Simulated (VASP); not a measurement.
# Run report: LiCl, single-point calculation

- system: LiCl (Fm-3m, 2 atoms in the cell)
- method: DFT, plane waves, PAW, settings varied from a r2SCAN run (VASP 6.6.1)

The structure derives from an entry of the Crystallography Open Database. The geometry comes from this level: r2SCAN (a point of a series of strains).

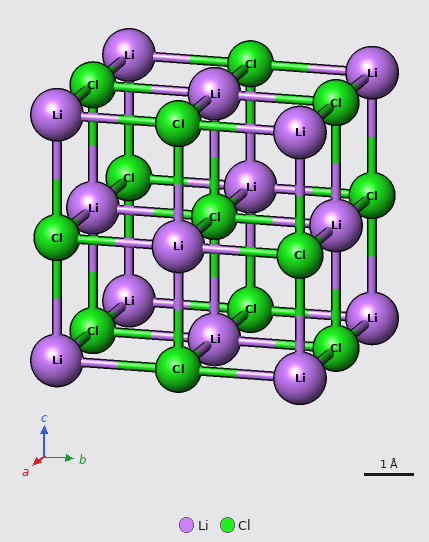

Figure 1. The structure as given in the input (ball-and-stick view of the cell 4 times as large as that of the calculation, set on its symmetry axes, seen slightly off an axis).

## Key numbers

```tsv
quantity	value
outcome	converged
space group (tolerance 0.01 Å)	Fm-3m (225)
electrons treated	10
free energy	−12.5765 eV
Fermi energy	−0.033 eV
band gap	7.05 eV
pressure	−2.52 GPa
largest force (length of the vector)	under 0.001 eV/Å
hardware	1 CPU thread, shared host
wall time	51 s
peak memory	0.13 GiB
```

## Notes

Settings chosen away from the usual ones: LMAXMIX = 6; PREC = High; ENCUT = 450.

## INCAR
```
SIGMA = 0.010000
EDIFF = 1.00e-07
ALGO = Normal
METAGGA = R2SCAN
IBRION = -1
ISIF = 2
ISMEAR = 0
NBANDS = 12
NELM = 120
NSW = 0
LASPH = .TRUE.
LCHARG = .FALSE.
LWAVE = .FALSE.
LREAL = .FALSE.
LMAXMIX = 6
PREC = High
ENCUT = 450
```

## KPOINTS
```
KPOINTS created by Atomic Simulation Environment
0
Gamma
8 8 8
0 0 0
```

## POSCAR
```
Li Cl
 1.0000000000000000
     0.0000000000000000    2.6048452877999999    2.6048452877999999
     2.6048452877999999    0.0000000000000000    2.6048452877999999
     2.6048452877999999    2.6048452877999999    0.0000000000000000
 Li  Cl
   1   1
Cartesian
  0.0000000000000000  0.0000000000000000  0.0000000000000000
  2.6048452877999999  2.6048452877999999  2.6048452877999999
```

Launch command:
```bash
mpirun -np 1 vasp_std
```

## OSZICAR
```
N       E                     dE             d eps       ncg     rms          rms(c)
DAV:   1     0.330893358274E+02    0.33089E+02   -0.39139E+03   696   0.713E+02
DAV:   2    -0.121220858320E+02   -0.45211E+02   -0.43388E+02   916   0.141E+02
DAV:   3    -0.145131810639E+02   -0.23911E+01   -0.23845E+01   896   0.339E+01
DAV:   4    -0.145643521984E+02   -0.51171E-01   -0.51158E-01   944   0.488E+00
DAV:   5    -0.145650300216E+02   -0.67782E-03   -0.67782E-03   952   0.522E-01    0.250E+00
DAV:   6    -0.125739403881E+02    0.19911E+01   -0.43683E-01   864   0.471E+00    0.234E+00
DAV:   7    -0.125783872911E+02   -0.44469E-02   -0.15269E-01   788   0.217E+00    0.826E-01
DAV:   8    -0.125781885397E+02    0.19875E-03   -0.33482E-02   844   0.924E-01    0.646E-01
DAV:   9    -0.125763349798E+02    0.18536E-02   -0.73405E-03   716   0.607E-01    0.739E-02
DAV:  10    -0.125763454440E+02   -0.10464E-04   -0.33746E-04   888   0.145E-01    0.269E-02
DAV:  11    -0.125763949635E+02   -0.49520E-04   -0.83291E-05   888   0.541E-02    0.157E-02
DAV:  12    -0.125764902213E+02   -0.95258E-04   -0.11605E-05   892   0.332E-02    0.185E-02
DAV:  13    -0.125764532420E+02    0.36979E-04   -0.14238E-06   924   0.115E-02    0.270E-03
DAV:  14    -0.125764679428E+02   -0.14701E-04   -0.43598E-07   880   0.696E-03    0.366E-04
DAV:  15    -0.125764683324E+02   -0.38967E-06   -0.12834E-08   712   0.673E-04    0.343E-04
DAV:  16    -0.125764712023E+02   -0.28699E-05   -0.12427E-08   704   0.105E-03    0.147E-04
DAV:  17    -0.125764706022E+02    0.60011E-06   -0.86858E-10   448   0.325E-04    0.393E-05
DAV:  18    -0.125764707386E+02   -0.13639E-06   -0.59886E-11   436   0.794E-05    0.124E-05
DAV:  19    -0.125764707182E+02    0.20310E-07   -0.10791E-11   444   0.275E-05
   1 F= -.12576471E+02 E0= -.12576471E+02  d E =-.193469E-59
```

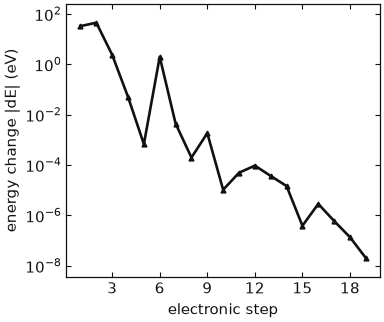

Figure 2. Convergence of the self-consistent field: energy change |dE| against the electronic step. It takes 19 electronic steps. The density is held fixed in the first few steps, and dE rises again when its update begins.

## Parts of OUTCAR
```
k-points           NKPTS =     29   k-points in BZ     NKDIM =     29   number of bands    NBANDS=     12

   NELECT =      10.0000    total number of electrons

   dimension x,y,z NGX =    28 NGY =   28 NGZ =   28
   dimension x,y,z NGXF=    40 NGYF=   40 NGZF=   40

  energy-cutoff  :      450.00
  volume of cell :       35.35
      direct lattice vectors                 reciprocal lattice vectors
     0.000000000  2.604845288  2.604845288    -0.191949980  0.191949980  0.191949980
     2.604845288  0.000000000  2.604845288     0.191949980 -0.191949980  0.191949980
     2.604845288  2.604845288  0.000000000     0.191949980  0.191949980 -0.191949980

 k-points in reciprocal lattice and weights: KPOINTS created by Atomic Simulation Env
   0.00000000  0.00000000  0.00000000       0.002
   0.12500000  0.00000000  0.00000000       0.016
   0.25000000  0.00000000  0.00000000       0.016
   0.37500000  0.00000000  0.00000000       0.016
   0.50000000  0.00000000  0.00000000       0.008
   0.12500000  0.12500000  0.00000000       0.012
   0.25000000  0.12500000  0.00000000       0.047
   0.37500000  0.12500000  0.00000000       0.047
   0.50000000  0.12500000  0.00000000       0.047
  -0.37500000  0.12500000  0.00000000       0.047
  -0.25000000  0.12500000  0.00000000       0.047
  -0.12500000  0.12500000  0.00000000       0.023
   0.25000000  0.25000000  0.00000000       0.012
   0.37500000  0.25000000  0.00000000       0.047
   0.50000000  0.25000000  0.00000000       0.047
  -0.37500000  0.25000000  0.00000000       0.047
  -0.25000000  0.25000000  0.00000000       0.023
   0.37500000  0.37500000  0.00000000       0.012
   0.50000000  0.37500000  0.00000000       0.047
  -0.37500000  0.37500000  0.00000000       0.023
   0.50000000  0.50000000  0.00000000       0.006
   0.37500000  0.25000000  0.12500000       0.047
   0.50000000  0.25000000  0.12500000       0.094
  -0.37500000  0.25000000  0.12500000       0.047
   0.50000000  0.37500000  0.12500000       0.047
  -0.37500000  0.37500000  0.12500000       0.094
  -0.25000000  0.37500000  0.12500000       0.047
  -0.37500000  0.50000000  0.12500000       0.023
  -0.25000000  0.50000000  0.25000000       0.012

 E-fermi :  -0.0332

 k-point     1 :       0.0000    0.0000    0.0000
  band No.  band energies     occupation
      1     -45.0645      2.00000
      2     -13.9701      2.00000
      3      -0.1460      2.00000
      4      -0.1460      2.00000
      5      -0.1460      2.00000
      6       6.9079      0.00000
      7      12.4723      0.00000
      8      12.4723      0.00000
      9      12.4723      0.00000
     10      15.1083      0.00000
     11      15.1083      0.00000
     12      15.4298      0.00000

 k-point     2 :       0.1250    0.0000    0.0000
  band No.  band energies     occupation
      1     -45.0642      2.00000
      2     -13.9002      2.00000
      3      -0.6315      2.00000
      4      -0.1863      2.00000
      5      -0.1863      2.00000
      6       7.3450      0.00000
      7      11.7138      0.00000
      8      12.4219      0.00000
      9      12.4223      0.00000
     10      13.7156      0.00000
     11      13.7160      0.00000
     12      15.8555      0.00000

 k-point     3 :       0.2500    0.0000    0.0000
  band No.  band energies     occupation
      1     -45.0635      2.00000
      2     -13.7231      2.00000
      3      -1.6233      2.00000
      4      -0.2788      2.00000
      5      -0.2787      2.00000
      6       7.7786      0.00000
      7      11.3334      0.00000
      8      11.3342      0.00000
      9      11.5354      0.00000
     10      14.5077      0.00000
     11      14.5077      0.00000
     12      16.3996      0.00000

 k-point     4 :       0.3750    0.0000    0.0000
  band No.  band energies     occupation
      1     -45.0627      2.00000
      2     -13.5324      2.00000
      3      -2.4704      2.00000
      4      -0.3651      2.00000
      5      -0.3651      2.00000
      6       7.5162      0.00000
      7      10.4514      0.00000
      8      10.4523      0.00000
      9      12.7580      0.00000
     10      16.2750      0.00000
     11      16.2750      0.00000
     12      17.0551      0.00000

 k-point     5 :       0.5000    0.0000    0.0000
  band No.  band energies     occupation
      1     -45.0624      2.00000
      2     -13.4489      2.00000
      3      -2.7971      2.00000
      4      -0.3994      2.00000
      5      -0.3993      2.00000
      6       7.3314      0.00000
      7      10.1455      0.00000
      8      10.1464      0.00000
      9      13.6056      0.00000
     10      17.6755      0.00000
     11      17.6755      0.00000
     12      17.6781      0.00000

 [... the levels of 23 k-points are left out ...]

 k-point    29 :      -0.2500    0.5000    0.2500
  band No.  band energies     occupation
      1     -45.0618      2.00000
      2     -13.2356      2.00000
      3      -2.1341      2.00000
      4      -2.1340      2.00000
      5      -1.1373      2.00000
      6      10.2284      0.00000
      7      10.8069      0.00000
      8      10.9517      0.00000
      9      10.9518      0.00000
     10      16.6998      0.00000
     11      16.7007      0.00000
     12      19.1600      0.00000

  Total       -0.5558719     -0.5558719     -0.5558719     -0.0000000     -0.0000000      0.0000000
  in kB      -25.1947177    -25.1947177    -25.1947177     -0.0000000     -0.0000000      0.0000000
  external PRESSURE =     -25.1947177 kB  Pullay stress =       0.0000000 kB

 POSITION                                       TOTAL-FORCE (eV/Angst)
 -----------------------------------------------------------------------------------
      0.00000      0.00000      0.00000         0.000000      0.000000      0.000000
      2.60485      2.60485      2.60485        -0.000000     -0.000000     -0.000000
 -----------------------------------------------------------------------------------
    total drift:                                0.000000      0.000000      0.000000

  FREE ENERGIE OF THE ION-ELECTRON SYSTEM (eV)
  ---------------------------------------------------
  free  energy   TOTEN  =       -12.5764707182 eV

  energy  without entropy=      -12.5764707182  energy(sigma->0) =      -12.57647072
```

Hardware used: one MPI rank of Intel Xeon Platinum 8488C. The machine was shared with other jobs.
